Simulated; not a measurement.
**CH₆FN₃Si: trial inputs and their diagnosis**

3 inputs were typed for CH₆FN₃Si. Each is run as it stands; the log then has to tell whether the result can be used.

Computed with an electronic-structure code, Gaussian basis. Level: the settings change from run to run.

**1. The geometry**

The geometry comes from an earlier relaxation with PBE0-D4 in a triple-zeta def2 set; it is a stationary point, not always the lowest conformer.

SMILES `N[SiH2]/N=C(/N)F`, 12 atoms, charge 0, spin multiplicity 1.

Atoms are counted from 1 here; the program's logs count them from 0.

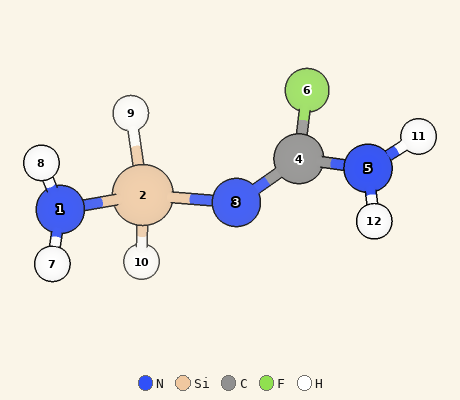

The structure; nitrogen blue, silicon light orange, carbon grey, fluorine green, hydrogen white; atoms are numbered from 1 in the order of the file.

**2. Attempt 1**

in.yaml reads:

```yaml
crystal:
  periodic: [false, false, false]
  atoms:
    - {symbol: N, position_ang: [3.373391, -2.985341, -3.415706]}
    - {symbol: Si, position_ang: [1.570605, -2.654607, -0.122216]}
    - {symbol: N, position_ang: [-1.063741, 0.071751, -0.088567]}
    - {symbol: C, position_ang: [-1.628851, 2.071090, 1.685406]}
    - {symbol: N, position_ang: [-3.679055, 4.204319, 1.411041]}
    - {symbol: F, position_ang: [-0.169741, 2.486254, 4.264318]}
    - {symbol: H, position_ang: [2.249814, -3.553886, -5.239882]}
    - {symbol: H, position_ang: [5.002458, -1.566308, -3.909210]}
    - {symbol: H, position_ang: [3.888329, -2.151206, 2.129694]}
    - {symbol: H, position_ang: [-0.017939, -5.455086, 0.419566]}
    - {symbol: H, position_ang: [-4.219142, 5.420469, 3.172027]}
    - {symbol: H, position_ang: [-5.136952, 3.991110, -0.231670]}
basis:
  gaussian: {orbitals: def2-SVP}
hamiltonian: {xc: {name: r2SCAN0}, dispersion: d3bjatm}
```

Launch:

```sh
> dft run in.yaml --threads 4 --pin off --events-out ev --progress --plain --max-ram 10444MiB
```

What it wrote:

```text
Functional definition: r2SCAN0
  name "r2SCAN0"
  cite "Bursch, Neugebauer, Ehlert & Grimme, J. Chem. Phys. 156, 134105 (2022) doi:10.1063/5.0086040"
  cite "Furness, Kaplan, Ning, Perdew & Sun, J. Phys. Chem. Lett. 11, 8208 (2020) doi:10.1021/acs.jpclett.0c02405"
  cite "Furness, Kaplan, Ning, Perdew & Sun, J. Phys. Chem. Lett. 11, 9248 (2020) doi:10.1021/acs.jpclett.0c03077"
  parent r2scan
  parameter a = 0.25
  parameter k0 = 0.174
  parameter k1 = 0.065
  parameter a1 = 4.9479
  exchange = (1 - a)*r2scan_x(k0 = k0, k1 = k1, a1 = a1) + a*exact_x
  correlation = r2scan_c
1185 factors; integrals over basis functions are off by at most 7.1e-4 eV
mean field evaluation 1: about -16026.8708 eV, gradient 1.5e2 eV
mean field evaluation 2: about -15074.5654 eV, gradient 2.9e2 eV
mean field evaluation 4: about -15785.9515 eV, gradient 2.2e2 eV
mean field evaluation 8: about -16123.3945 eV, gradient 6.9e0 eV
mean field evaluation 16: about -16124.9518 eV, gradient 4.1e-1 eV
mean field evaluation 32: about -16124.9668 eV, gradient 3.2e-5 eV
mean field evaluation 64: about -16123.6861 eV, gradient 1.2e1 eV
mean field evaluation 96: about -16124.5604 eV, gradient 2.4e0 eV
mean field evaluation 128: about -16124.3883 eV, gradient 1.7e0 eV
mean field -16124.96682614 eV, -592.5816009654 hartree, gradient 2.0e-6 eV, S^2 0.000000; 10 other end points of the search recorded, 0 dependent functions left out
reference -16124.96684296 eV, -592.5816015835 hartree; 28, 28 occupied and 90, 90 virtual orbitals, 1185 factors
Total energy: -16125.02365967 eV, -592.5836895591 hartree
```

It took 8 s on 4 threads of AMD EPYC 9R45, shared host.

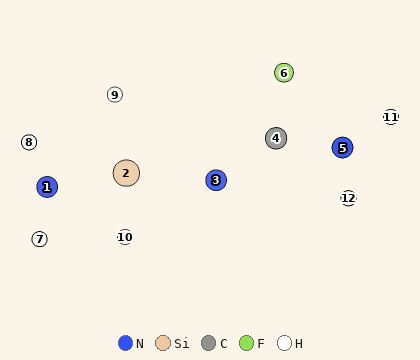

The geometry of this input.

**Diagnosis.** The run converged, but a converged run isn't a right one. The geometry is stretched to more than twice its size. The shortest distance is 2.21 Å (N5–H12), against 1.00 Å in the relaxed molecule. Its energy is no property of the relaxed molecule. Cure: use the relaxed coordinates.

**3. Attempt 2**

in.yaml reads:

```yaml
crystal:
  periodic: [false, false, false]
  atoms:
    - {symbol: N, position_ang: [1.533360, -1.356973, -1.552593]}
    - {symbol: Si, position_ang: [0.713911, -1.206640, -0.055553]}
    - {symbol: N, position_ang: [-0.483519, 0.032614, -0.040258]}
    - {symbol: C, position_ang: [-0.740387, 0.941405, 0.766093]}
    - {symbol: N, position_ang: [-1.672298, 1.911054, 0.641382]}
    - {symbol: F, position_ang: [-0.077155, 1.130115, 1.938327]}
    - {symbol: H, position_ang: [1.022643, -1.615403, -2.381765]}
    - {symbol: H, position_ang: [2.273845, -0.711958, -1.776914]}
    - {symbol: H, position_ang: [1.767422, -0.977821, 0.968043]}
    - {symbol: H, position_ang: [-0.008154, -2.479585, 0.190712]}
    - {symbol: H, position_ang: [-1.917792, 2.463849, 1.441830]}
    - {symbol: H, position_ang: [-2.334978, 1.814141, -0.105305]}
basis:
  gaussian: {orbitals: aug-cc-pVDZ}
magnetization: {spin_polarized: true, initial_magnetization: 0}
hamiltonian: {xc: {name: HF}}
correlation: {method: mp2, frozen_orbitals: {N: 0}}
```

Same command.

What it wrote:

```text
Functional definition: HF
  name "HF"
  cite "Fock, Z. Phys. 61, 126 (1930) doi:10.1007/BF01340294"
  parent pbe
  exchange = exact_x
  correlation = 0
Error: "frozen_orbitals" has no count for Si
```

Run time: 0.05 s. Hardware: 4 threads of AMD EPYC 9R45, shared host.

Diagnosis: Refused before any calculation. Frozen orbitals are typed for one element alone, and the program wants a count for each. Cure: leave frozen_orbitals out, or give every element a count that its core really has.

**4. Attempt 3**

in.yaml reads:

```yaml
crystal:
  periodic: [false, false, false]
  atoms:
    - {symbol: N, position_ang: [1.472025, -1.302694, -1.490490]}
    - {symbol: Si, position_ang: [0.685355, -1.158374, -0.053331]}
    - {symbol: N, position_ang: [-0.464178, 0.031310, -0.038647]}
    - {symbol: C, position_ang: [-0.710771, 0.903749, 0.735450]}
    - {symbol: N, position_ang: [-1.605406, 1.834612, 0.615727]}
    - {symbol: F, position_ang: [-0.074069, 1.084911, 1.860793]}
    - {symbol: H, position_ang: [0.981737, -1.550787, -2.286494]}
    - {symbol: H, position_ang: [2.182891, -0.683480, -1.705837]}
    - {symbol: H, position_ang: [1.696725, -0.938708, 0.929321]}
    - {symbol: H, position_ang: [-0.007828, -2.380401, 0.183083]}
    - {symbol: H, position_ang: [-1.841080, 2.365296, 1.384157]}
    - {symbol: H, position_ang: [-2.241579, 1.741575, -0.101093]}
basis:
  gaussian: {orbitals: LANL2DZ}
hamiltonian: {xc: {name: PBE0-DH}}
accuracy: high
scf: {lower_state_search: light}
```

Same command.

What it wrote:

```text
Error: <dir> can't be read: No such file or directory (os error 2)
```

Wall time 0.05 s (4 threads of AMD EPYC 9R45, shared host).

**Diagnosis.** The run ended at the input check. Its message: «<dir> can't be read: No such file or directory (os error 2)» The program finds no basis under the name given. Remedy: name a listed orbital basis. Its coordinates are also moved off the relaxed structure.

**5. Summary**

```tsv
attempt	level	ended	cause	time
1	r2SCAN0/def2-SVP	converged	the geometry is stretched to more than twice its size	8 s
2	MP2/aug-cc-pVDZ	refused	frozen orbitals are typed for one element alone, and the program wants a count for each	0.05 s
3	PBE0-DH/LANL2DZ	refused	the program finds no basis under the name given	0.05 s
```

1 converged, 2 refused. A refusal costs next to no computing time. The dangerous case is the input that converges on a wrong geometry, charge, spin, basis or grid: often only a look at the input shows it.
